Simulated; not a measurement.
# The substitutional impurity B_Al in AlN (F-43m) at charge 0

How does the lattice of AlN (F-43m) respond to B_Al at charge 0, and which states lie at the filling edge? The model is a cell of 54 host atoms with 1 Al taken out and 1 B put in.

Program: an electronic-structure code. Level of theory: plane-wave PAW DFT, r2SCAN; relaxation and single points of a defect supercell. Results are calculated unless marked as measured.

### 1. The starting structure

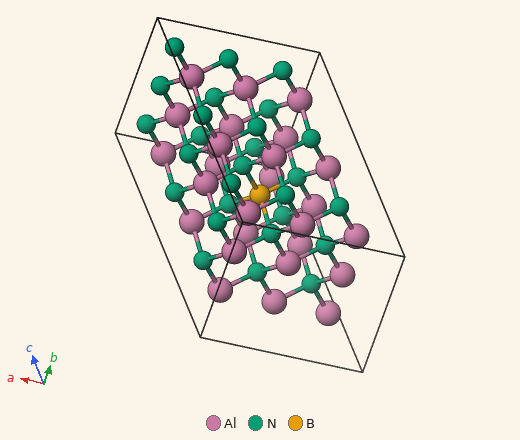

The starting structure, seen from a free direction (aluminium pink, nitrogen teal, boron orange).

The cell holds 54 atoms: 26 Al, 27 N and 1 B. Cell: a = 9.269 Å, b = 9.269 Å, c = 9.269 Å, α = 60.0°, β = 60.0°, γ = 60.0°. It derives from AlN (space group F-43m). Nearest the centre at fractional (0.333, 0.667, 0.667): B35 at 0.00 Å, N34 at 1.89 Å, N30 at 1.89 Å, N18 at 1.89 Å, N36 at 1.89 Å, Al23 at 3.09 Å, Al31 at 3.09 Å, Al5 at 3.09 Å.

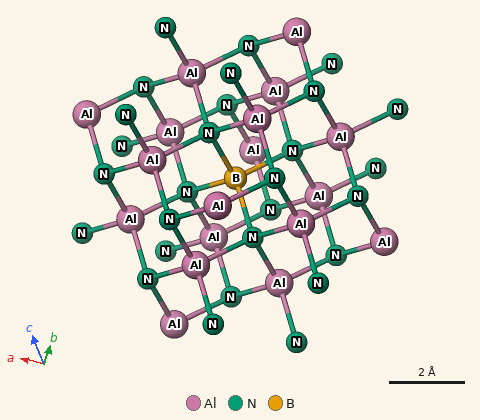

The atoms within 5 Å of the centre.

Coordinates:

```xyz
54
Lattice="0.0000 6.5542 6.5542 6.5542 0.0000 6.5542 6.5542 6.5542 0.0000" Properties=species:S:1:pos:R:3 pbc="T T T"
Al    0.0000    0.0000    0.0000
N     1.0924    1.0924    1.0924
Al    2.1847    2.1847    0.0000
N     3.2771    3.2771    1.0924
Al    4.3695    4.3695    0.0000
N     5.4618    5.4618    1.0924
Al    2.1847    0.0000    2.1847
N     3.2771    1.0924    3.2771
Al    4.3695    2.1847    2.1847
N     5.4618    3.2771    3.2771
Al    6.5542    4.3695    2.1847
N     7.6466    5.4618    3.2771
Al    4.3695    0.0000    4.3695
N     5.4618    1.0924    5.4618
Al    6.5542    2.1847    4.3695
N     7.6466    3.2771    5.4618
Al    8.7389    4.3695    4.3695
N     9.8313    5.4618    5.4618
Al    0.0000    2.1847    2.1847
N     1.0924    3.2771    3.2771
Al    2.1847    4.3695    2.1847
N     3.2771    5.4618    3.2771
Al    4.3695    6.5542    2.1847
N     5.4618    7.6466    3.2771
Al    2.1847    2.1847    4.3695
N     3.2771    3.2771    5.4618
Al    4.3695    4.3695    4.3695
N     5.4618    5.4618    5.4618
Al    6.5542    6.5542    4.3695
N     7.6466    7.6466    5.4618
Al    4.3695    2.1847    6.5542
N     5.4618    3.2771    7.6466
Al    6.5542    4.3695    6.5542
N     7.6466    5.4618    7.6466
B     8.7389    6.5542    6.5542
N     9.8313    7.6466    7.6466
Al    0.0000    4.3695    4.3695
N     1.0924    5.4618    5.4618
Al    2.1847    6.5542    4.3695
N     3.2771    7.6466    5.4618
Al    4.3695    8.7389    4.3695
N     5.4618    9.8313    5.4618
Al    2.1847    4.3695    6.5542
N     3.2771    5.4618    7.6466
Al    4.3695    6.5542    6.5542
N     5.4618    7.6466    7.6466
Al    6.5542    8.7389    6.5542
N     7.6466    9.8313    7.6466
Al    4.3695    4.3695    8.7389
N     5.4618    5.4618    9.8313
Al    6.5542    6.5542    8.7389
N     7.6466    7.6466    9.8313
Al    8.7389    8.7389    8.7389
N     9.8313    9.8313    9.8313
```

Screening for the image-charge correction: ε∞ = 4.64, ε0 = 8.51, computed on the host (DFPT, PBEsol, on the r2SCAN cell), and a cell off the functional's own equilibrium shifts the ionic part.

The cell's shortest repeat is 9.3 Å.

### 2. Relaxation, r2SCAN

Each atom starts 0.05 Å or so off its site in a random direction: a symmetric start keeps its symmetry, and would miss off-centre moves and Jahn–Teller distortions. Forces are taken at one point at (¼, ¼, ¼).

File q0.relax/input.yaml:

```yaml
crystal:
  lattice:
    - [0.0, 6.55418986, 6.55418986]
    - [6.55418986, 0.0, 6.55418986]
    - [6.55418986, 6.55418986, 0.0]
  atoms:
    - { symbol: Al, position: [0.0, 0.0, 0.0] }
    - { symbol: "N", position: [0.08333333, 0.08333333, 0.08333333] }
    - { symbol: Al, position: [0.0, 0.0, 0.33333333] }
    - { symbol: "N", position: [0.08333333, 0.08333333, 0.41666667] }
    - { symbol: Al, position: [0.0, 0.0, 0.66666667] }
    - { symbol: "N", position: [0.08333333, 0.08333333, 0.75] }
    - { symbol: Al, position: [0.0, 0.33333333, 0.0] }
    - { symbol: "N", position: [0.08333333, 0.41666667, 0.08333333] }
    - { symbol: Al, position: [0.0, 0.33333333, 0.33333333] }
    - { symbol: "N", position: [0.08333333, 0.41666667, 0.41666667] }
    - { symbol: Al, position: [0.0, 0.33333333, 0.66666667] }
    - { symbol: "N", position: [0.08333333, 0.41666667, 0.75] }
    - { symbol: Al, position: [0.0, 0.66666667, 0.0] }
    - { symbol: "N", position: [0.08333333, 0.75, 0.08333333] }
    - { symbol: Al, position: [0.0, 0.66666667, 0.33333333] }
    - { symbol: "N", position: [0.08333333, 0.75, 0.41666667] }
    - { symbol: Al, position: [0.0, 0.66666667, 0.66666667] }
    - { symbol: "N", position: [0.08333333, 0.75, 0.75] }
    - { symbol: Al, position: [0.33333333, 0.0, 0.0] }
    - { symbol: "N", position: [0.41666667, 0.08333333, 0.08333333] }
    - { symbol: Al, position: [0.33333333, 0.0, 0.33333333] }
    - { symbol: "N", position: [0.41666667, 0.08333333, 0.41666667] }
    - { symbol: Al, position: [0.33333333, 0.0, 0.66666667] }
    - { symbol: "N", position: [0.41666667, 0.08333333, 0.75] }
    - { symbol: Al, position: [0.33333333, 0.33333333, 0.0] }
    - { symbol: "N", position: [0.41666667, 0.41666667, 0.08333333] }
    - { symbol: Al, position: [0.33333333, 0.33333333, 0.33333333] }
    - { symbol: "N", position: [0.41666667, 0.41666667, 0.41666667] }
    - { symbol: Al, position: [0.33333333, 0.33333333, 0.66666667] }
    - { symbol: "N", position: [0.41666667, 0.41666667, 0.75] }
    - { symbol: Al, position: [0.33333333, 0.66666667, 0.0] }
    - { symbol: "N", position: [0.41666667, 0.75, 0.08333333] }
    - { symbol: Al, position: [0.33333333, 0.66666667, 0.33333333] }
    - { symbol: "N", position: [0.41666667, 0.75, 0.41666667] }
    - { symbol: B, position: [0.33333333, 0.66666667, 0.66666667] }
    - { symbol: "N", position: [0.41666667, 0.75, 0.75] }
    - { symbol: Al, position: [0.66666667, 0.0, 0.0] }
    - { symbol: "N", position: [0.75, 0.08333333, 0.08333333] }
    - { symbol: Al, position: [0.66666667, 0.0, 0.33333333] }
    - { symbol: "N", position: [0.75, 0.08333333, 0.41666667] }
    - { symbol: Al, position: [0.66666667, 0.0, 0.66666667] }
    - { symbol: "N", position: [0.75, 0.08333333, 0.75] }
    - { symbol: Al, position: [0.66666667, 0.33333333, 0.0] }
    - { symbol: "N", position: [0.75, 0.41666667, 0.08333333] }
    - { symbol: Al, position: [0.66666667, 0.33333333, 0.33333333] }
    - { symbol: "N", position: [0.75, 0.41666667, 0.41666667] }
    - { symbol: Al, position: [0.66666667, 0.33333333, 0.66666667] }
    - { symbol: "N", position: [0.75, 0.41666667, 0.75] }
    - { symbol: Al, position: [0.66666667, 0.66666667, 0.0] }
    - { symbol: "N", position: [0.75, 0.75, 0.08333333] }
    - { symbol: Al, position: [0.66666667, 0.66666667, 0.33333333] }
    - { symbol: "N", position: [0.75, 0.75, 0.41666667] }
    - { symbol: Al, position: [0.66666667, 0.66666667, 0.66666667] }
    - { symbol: "N", position: [0.75, 0.75, 0.75] }
  host:
    repeats: [3, 3, 3]
    atoms:
      - { symbol: Al, position: [0.0, 0.0, 0.0] }
      - { symbol: "N", position: [0.25, 0.25, 0.25] }
basis:
  ecutwfc: 500
  xc_grid: 2
hamiltonian:
  xc: r2scan
  pseudopotentials: { kind: paw, paw: { folder: soft_1 } }
kpoints:
  mp_grid: { grid: [1, 1, 1], shift: [0.25, 0.25, 0.25] }
scf:
  occupations: { method: fixed }
  max_iter: 60
output:
  forces: true
  charged_corrections:
    epsilon: 4.64
    static_epsilon: 8.51
    defect_position: [0.333333, 0.666667, 0.666667]
relax:
  f_tol: 0.02
  max_steps: 80
  random_displacement: { amplitude: 0.05, seed: 9070 }
checkpoint:
  write: "../q0.relax.run"
  compress: false
  write_wavefunctions: true
  write_every: 100000
```

Started as:

```bash
$ dft run input.yaml --threads 4 --pin off --max-ram 7536MiB --backend cpu --events-out ev --progress --plain --runs-dir out
```

Numbers of over 12 decimals in the logs are rounded to 6 here.

What it wrote:

```text
[... repeated set-up lines and file paths are left out, and long positions are rounded to six places ...]
Engine: dft, aarch64-unknown-linux-gnu
Pseudopotentials: kind: paw
Pseudopotential: Al, paw, valence charge 3, recommended cutoff 500 eV (meta_gga), soft_1/Al.paw
Pseudopotential: N, paw, valence charge 5, recommended cutoff 500 eV (meta_gga), soft_1/N.paw
Pseudopotential: B, paw, valence charge 3, recommended cutoff 500 eV (meta_gga), soft_1/B.paw
Functional definition: r2SCAN
  parameter k0 = 0.174
  parameter k1 = 0.065
  parameter a1 = 4.9479
  exchange = r2scan_x(k0 = k0, k1 = k1, a1 = a1)
  correlation = r2scan_c
Crystal: 54 atoms, lattice volume = 563.102 Å³
Basis set: ecut = 500 eV, 14331 PW (Γ), exchange–correlation on 144×144×144 points (8 copies of the dense FFT grid, shifted against one another)
Bands: 162, of which v1, the nominal top of the filled ones, is band 108 counted from 1 (107 counted from 0)
Symmetry: 1 space group operations
k-points: 1
Non-local potential: Al, projectors of the file, l = 0: 2, l = 1: 2, l = 2: 1
Non-local potential: N, projectors of the file, l = 0: 2, l = 1: 2, l = 2: 1
Non-local potential: B, projectors of the file, l = 0: 2, l = 1: 2, l = 2: 1
PAW form: soft (Blöchl's): semilocal exchange-correlation on the pseudo side does not see the compensation charge
PAW frozen core: Al, regenerated for the run's functional (the file was generated under x = pbe(κ = 0.804, μ = 0.219515), c = pbe(β = 0.066725))
PAW frozen core: N, regenerated for the run's functional (the file was generated under x = pbe(κ = 0.804, μ = 0.219515), c = pbe(β = 0.066725))
PAW frozen core: B, regenerated for the run's functional (the file was generated under x = pbe(κ = 0.804, μ = 0.219515), c = pbe(β = 0.066725))
PAW one-centre angular grid: Al, 302 points (default); XC on 160 Gauss nodes
PAW one-centre angular grid: N, 302 points (default); XC on 160 Gauss nodes
PAW one-centre angular grid: B, 302 points (default); XC on 223 of its mesh's 2233 points in the sphere
Initial density: superposition of atomic densities (chi_scale 0.1, normalization cell, long waves kept (reshape's long-wave potential 0.06 eV rms))
Initial wavefunctions: pseudopotential atomic-orbital guess
Functional: x = r2scan, c = r2scan; τ floored in thin density (d = 2e-4 eV/Å³)
SCF iter   1: F=—  HF=-24704.772838 eV  |F-HF|=—  |Δ(HF+E_count)|=         —  Δρ=1.36e-1  dr2=1.29e2  dr2_τ=1.47e1  ethr=3.10e-3  ⟨swp⟩=5.0  Hψ=527  notcnv=0  defer=50
preconditioner: auto → Resta (q_TF=auto, 2.326 Å⁻¹)  ε∞=3.3  [insulator: Δε(μ)=5.448 eV  Ē_g=15.201 eV  n_scr=112 (ndim 8)  ℏωp=23.0 eV  f_vac=0.000  ε∞_Penn≈3.3]
SCF iter   2: F=—  HF=-24673.317124 eV  |F-HF|=—  |Δ(HF+E_count)|=    3.15e1  Δρ=4.81e-2  dr2=8.72e0  dr2_τ=2.85e0  ethr=3.10e-3  ⟨swp⟩=4.0  Hψ=356  notcnv=0  defer=50
SCF iter   3: F=—  HF=-24675.889494 eV  |F-HF|=—  |Δ(HF+E_count)|=    2.57e0  Δρ=2.45e-2  dr2=2.16e0  dr2_τ=1.16e-1  ethr=3.10e-3  ⟨swp⟩=3.0  Hψ=233  notcnv=0  defer=50
SCF iter   4: F=—  HF=-24676.170114 eV  |F-HF|=—  |Δ(HF+E_count)|=   2.81e-1  Δρ=2.69e-3  dr2=3.27e-2  dr2_τ=5.39e-3  ethr=1.00e-3  ⟨swp⟩=3.0  Hψ=223  notcnv=0  defer=50
SCF iter   5: F=—  HF=-24676.168383 eV  |F-HF|=—  |Δ(HF+E_count)|=   1.73e-3  Δρ=1.04e-3  dr2=5.48e-3  dr2_τ=9.02e-4  ethr=1.51e-5  ⟨swp⟩=3.0  Hψ=220  notcnv=0  defer=52
SCF iter   6: F=—  HF=-24676.167938 eV  |F-HF|=—  |Δ(HF+E_count)|=   4.45e-4  Δρ=2.41e-4  dr2=3.67e-4  dr2_τ=3.52e-5  ethr=2.53e-6  ⟨swp⟩=2.0  Hψ=251  notcnv=0  defer=52
SCF iter   7: F=—  HF=-24676.168006 eV  |F-HF|=—  |Δ(HF+E_count)|=   6.77e-5  Δρ=7.40e-5  dr2=3.10e-5  dr2_τ=2.53e-6  ethr=1.70e-7  ⟨swp⟩=2.0  Hψ=195  notcnv=0  defer=52
SCF iter   8: F=-24676.168005 eV  HF=-24676.168011 eV  |F-HF|=5.47e-6  |Δ(HF+E_count)|=   5.32e-6  Δρ=3.70e-5  dr2=7.47e-6  dr2_τ=1.19e-6  ethr=4.63e-9  ⟨swp⟩=4.0  Hψ=460  notcnv=0
SCF 1 converged in 8 iterations: F = -24676.168005 eV  dr2 = 7.47e-6
  greatest PAW one-centre occupation: 0.798 electrons in one spin orbital (limit 2), on the N atom at site 27 (counted from 0), in its partial waves of l = 0
relax step   1: F+E_penalty+E_count = -24676.16800550 eV  Δ(F+E_penalty+E_count) = +0.000e0 eV  max|allowed force component| = 2.746e0 eV/Å  Δτ_max = 0.0000 Å  (8 SCF iters, dr2 threshold 1.00e-5 eV, accepted)
[... the SCF cycles and remarks between the steps are left out from here to the last step ...]
relax step   2: F+E_penalty+E_count = -24678.07063995 eV  Δ(F+E_penalty+E_count) = -1.903e0 eV  max|allowed force component| = 1.526e0 eV/Å  Δτ_max = 0.1377 Å  (6 SCF iters, dr2 threshold 1.00e-4 eV, accepted)
relax step   3: F+E_penalty+E_count = -24678.79593654 eV  Δ(F+E_penalty+E_count) = -7.253e-1 eV  max|allowed force component| = 2.792e-1 eV/Å  Δτ_max = 0.1236 Å  (6 SCF iters, dr2 threshold 1.00e-4 eV, accepted)
relax step   4: F+E_penalty+E_count = -24678.81140270 eV  Δ(F+E_penalty+E_count) = -1.547e-2 eV  max|allowed force component| = 8.900e-2 eV/Å  Δτ_max = 0.0205 Å  (5 SCF iters, dr2 threshold 4.87e-6 eV, accepted)
relax step   5: F+E_penalty+E_count = -24678.80947561 eV  Δ(F+E_penalty+E_count) = +1.927e-3 eV  max|allowed force component| = 9.042e-2 eV/Å  Δτ_max = 0.0096 Å  (6 SCF iters, dr2 threshold 4.95e-7 eV, rejected (line search))
SCF iter   1: F=—  HF=-24678.813911 eV  |F-HF|=—  |Δ(HF+E_count)|=         —  Δρ=4.56e-4  dr2=1.27e-3  dr2_τ=3.65e-3  ethr=6.07e-6  ⟨swp⟩=5.0  Hψ=324  notcnv=0  defer=52
SCF iter   2: F=—  HF=-24678.813684 eV  |F-HF|=—  |Δ(HF+E_count)|=   2.27e-4  Δρ=2.50e-4  dr2=3.73e-4  dr2_τ=4.86e-6  ethr=5.88e-7  ⟨swp⟩=3.0  Hψ=257  notcnv=0  defer=52
SCF iter   3: F=—  HF=-24678.813589 eV  |F-HF|=—  |Δ(HF+E_count)|=   9.55e-5  Δρ=6.27e-5  dr2=1.72e-5  dr2_τ=3.73e-6  ethr=1.73e-7  ⟨swp⟩=2.0  Hψ=218  notcnv=0  defer=50
SCF iter   4: F=—  HF=-24678.813338 eV  |F-HF|=—  |Δ(HF+E_count)|=   2.51e-4  Δρ=2.36e-5  dr2=1.80e-6  dr2_τ=1.76e-7  ethr=7.99e-9  ⟨swp⟩=2.0  Hψ=220  notcnv=0  defer=50
SCF iter   5: F=—  HF=-24678.813339 eV  |F-HF|=—  |Δ(HF+E_count)|=   9.42e-7  Δρ=5.52e-6  dr2=1.69e-7  dr2_τ=1.25e-8  ethr=8.32e-10  ⟨swp⟩=2.0  Hψ=218  notcnv=0  defer=50
SCF iter   6: F=-24678.813339 eV  HF=-24678.813339 eV  |F-HF|=7.33e-9  |Δ(HF+E_count)|=   3.05e-9  Δρ=1.59e-6  dr2=1.40e-8  dr2_τ=1.60e-9  ethr=4.63e-11  ⟨swp⟩=3.0  Hψ=382  notcnv=0
SCF 6 converged in 6 iterations: F = -24678.813339 eV  dr2 = 1.40e-8
relax step   6: F+E_penalty+E_count = -24678.81333890 eV  Δ(F+E_penalty+E_count) = -1.936e-3 eV  max|allowed force component| = 9.125e-3 eV/Å  Δτ_max = 0.0046 Å  (6 SCF iters, accepted)
NSCF: frozen V_eff on 1 k-points
the band table was solved once a step of the walk had ended and its energy, with any forces and stress, was formed, with the checks that follow a solve (966 applications of the Hamiltonian). They found nothing against the state; [...]
iter 1 solved again at ethr=6.47e-12 eV; its pass at ethr=3.10e-3 eV (dr2=1.40e-8 eV) is discarded
SCF iter   1: F=—  HF=-24678.813339 eV  |F-HF|=—  |Δ(HF+E_count)|=         —  Δρ=1.59e-6  dr2=1.40e-8  dr2_τ=1.60e-9  ethr=6.47e-12  ⟨swp⟩=1.0  Hψ=453  notcnv=0
SCF iter   2: F=-24678.813339 eV  HF=-24678.813339 eV  |F-HF|=2.47e-10  |Δ(HF+E_count)|=   2.20e-9  Δρ=6.41e-7  dr2=2.26e-9  dr2_τ=2.54e-10  ethr=6.47e-12  ⟨swp⟩=3.0  Hψ=355  notcnv=0
SCF 7 converged in 2 iterations: F = -24678.813339 eV  dr2 = 2.26e-9
NSCF: frozen V_eff on 1 k-points
the band table was solved once a step of the walk had ended and its energy, with any forces and stress, was formed, with the checks that follow a solve (638 applications of the Hamiltonian). They found nothing against the state; [...]
SCF converged after 2 iterations
Free energy (F): -24678.813339 eV
Harris-Foulkes:  -24678.813339 eV  (|F-HF|=2.47e-10)
Internal energy: -24678.813339 eV  (E = F + TS)
E sigma→0 (E₀):  -24678.813339 eV
Fermi energy:    6.656786 eV
--- Per-component energies (eV) ---
  E_band       = 294.486675
  E_kinetic    = 4267.011873
  E_local      = -5734.165455  (includes V_loc(G=0)·N_el)
  E_nonlocal   = 1170.184227
  E_hartree    = 2131.414849
  E_xc         = -2587.827618
  E_vxc        = -3180.617120  (∫ρ·V_xc dr)
  E_paw        = -15936.584234  (= ΣΔE_a)
  E_vpaw       = -660.747196  (= ΣTr[D̂ρ^β])
  E_aug_tail   = -0.000110  (compensation charges beyond the density's cutoff)
  E_vtau       = 169.990741  (kinetic-family band-sum trace: ∫τ·v_τ [+ j·A + Jᵃ·Aᵃ] dr)
  E_ewald      = -7986.467367
  E_core_change = -2.379502  (= ΣΔE_core)
  E_smearing   = -0.000000  (= −TS)
  E_closure    = 0.000000  (closes the sum)
  Σ components = -24678.813339   (vs F -24678.813339, Δ=0.00e0)
--- Forces (eV/Å), atoms counted from 1 ---
  atom   1  Al    -0.00098864    -0.00085939     0.00102314
  atom   2  N      0.00096906     0.00174383    -0.00252825
  [... 2 atoms left out ...]
  atom   5  Al    -0.00478404     0.00107642     0.00149491
  [... 7 atoms left out ...]
  atom  13  Al    -0.00377855     0.00035133     0.00134967
  [... 4 atoms left out ...]
  atom  18  N     -0.00549728     0.00243949     0.00911968
  [... 4 atoms left out ...]
  atom  23  Al    -0.00340394     0.00057045    -0.00200902
  [... 6 atoms left out ...]
  atom  30  N     -0.00276096    -0.00605379     0.00355260
  atom  31  Al    -0.00258247    -0.00356771    -0.00113983
  [... 2 atoms left out ...]
  atom  34  N      0.00604513     0.00442172    -0.00729976
  atom  35  B      0.00784872     0.00083620     0.00158885
  atom  36  N     -0.00612165    -0.00512193     0.00000642
  [... 16 atoms left out ...]
  atom  53  Al    -0.00139683    -0.00226664    -0.00192545
  [... 1 atom left out ...]
  max |Σ_I F_I| component: 2.23e-3 eV/Å
--- Band table (eV) ---
  k-point 0: bands = ["-9.0474", "-8.3331", "-8.0004", "-7.8217", [... 154 left out ...] "17.8454", "17.8775", "18.2419", "18.2439"]
--- Relaxed structure (6 steps of the walk, 5 accepted, 0 SCFs on fresh bases) ---
  F+E_penalty+E_count = -24678.81333890 eV   max|allowed force component| = 9.125e-3 eV/Å
  atoms:
    - { symbol: Al, position: [-0.000170, 6.942319161181877e-5, 0.000258] }
    - { symbol: N, position: [0.083226, 0.083604, 0.083728] }
    [... 2 atoms left out ...]
    - { symbol: Al, position: [0.005230, -0.003518, 0.665894] }
    [... 7 atoms left out ...]
    - { symbol: Al, position: [0.005221, 0.665721, -0.003316] }
    [... 4 atoms left out ...]
    - { symbol: N, position: [0.109278, 0.741669, 0.741904] }
    [... 4 atoms left out ...]
    - { symbol: Al, position: [0.332323, -0.003629, 0.665905] }
    [... 6 atoms left out ...]
    - { symbol: N, position: [0.408246, 0.442775, 0.741888] }
    - { symbol: Al, position: [0.332325, 0.665732, -0.003426] }
    [... 2 atoms left out ...]
    - { symbol: N, position: [0.408294, 0.741697, 0.442878] }
    - { symbol: B, position: [0.333100, 0.666421, 0.666655] }
    - { symbol: N, position: [0.408052, 0.741462, 0.741687] }
    [... 16 atoms left out ...]
    - { symbol: Al, position: [0.662957, 0.665750, 0.665914] }
    [... 1 atom left out ...]
```

Wall time 51 s (4 threads of Arm Neoverse V1, shared host); peak memory 1.2 GiB.

Relaxation path:

```
step  energy less that of the first step (eV)  largest force component (eV/Å)
   1                                   0.0000                          2.7458
   2                                  -1.9026                          1.5256
   3                                  -2.6279                          0.2792
   4                                  -2.6434                          0.0890
   5                                  -2.6415                          0.0904
   6                                  -2.6453                          0.0091
```

Relaxation step 5 was tried and not accepted.

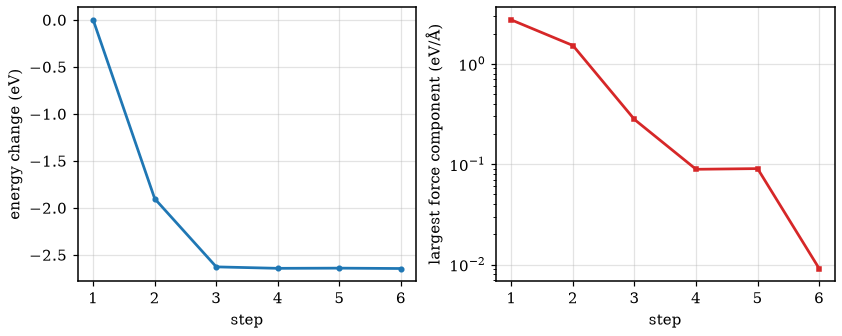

Energy and largest force along the relaxation.

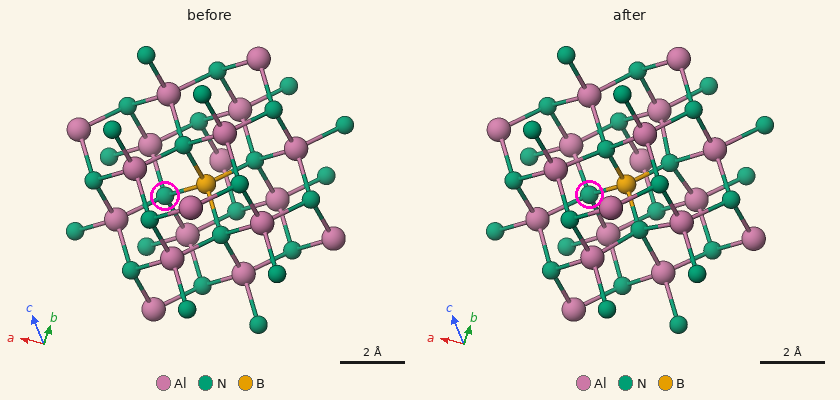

Before and after: the atoms that start within 5 Å of the centre. N30, which moves most, is ringed if it is among them.

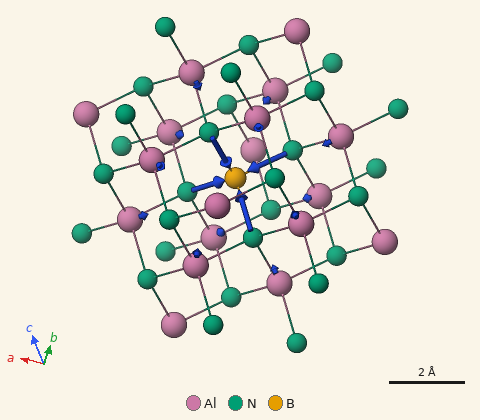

Displacements in the relaxation from the typed sites near the centre, exaggerated, the mean shift taken out; the longest in the cell stands for 0.20 Å.

The atoms that moved most (Å, from the sites as typed, ahead of the random displacement, the mean shift of all atoms taken out):

```
atom      dx      dy      dz  length
 N30   0.116  -0.110   0.115   0.197
 N34   0.115   0.115  -0.110   0.197
 N18  -0.110   0.115   0.115   0.196
 N36  -0.113  -0.113  -0.113   0.195
Al23  -0.031  -0.013  -0.031   0.046
Al53  -0.013  -0.031  -0.031   0.046
Al31  -0.031  -0.031  -0.013   0.045
Al47   0.028  -0.031   0.011   0.043
```

The largest force component ends at 0.0091 eV/Å, within the tolerance of 0.02 eV/Å. The energy fell by 2.65 eV, counted from the randomly displaced start.

Neighbours of B35 at the end:

```
atom  distance (Å)
 N30         1.693
 N34         1.694
 N18         1.694
 N36         1.703
Al29         3.045
Al17         3.046
Al33         3.046
Al47         3.048
Al25         3.049
Al51         3.049
Al13         3.049
 Al5         3.049
Al21         3.049
Al53         3.051
Al23         3.051
Al31         3.051
```

(Part 1 of 2 ends here.)

[Logs are printed without paths, hosts, clocks, repeated set-up lines and the standing remarks that a program may print on its own settings, such as how far it seeks lower states.]

[Hosts, paths, dates, database ids (printed as entryN), source tags and the programs' standing remarks are cut or masked in the printed files.]

[A defect's name tells the site on which it was built; relaxed atoms can leave that site.]

[For some hosts the program warned that the k-mesh of the response run may be too coarse for force constants and the static dielectric constant; such warnings are not shown here.]
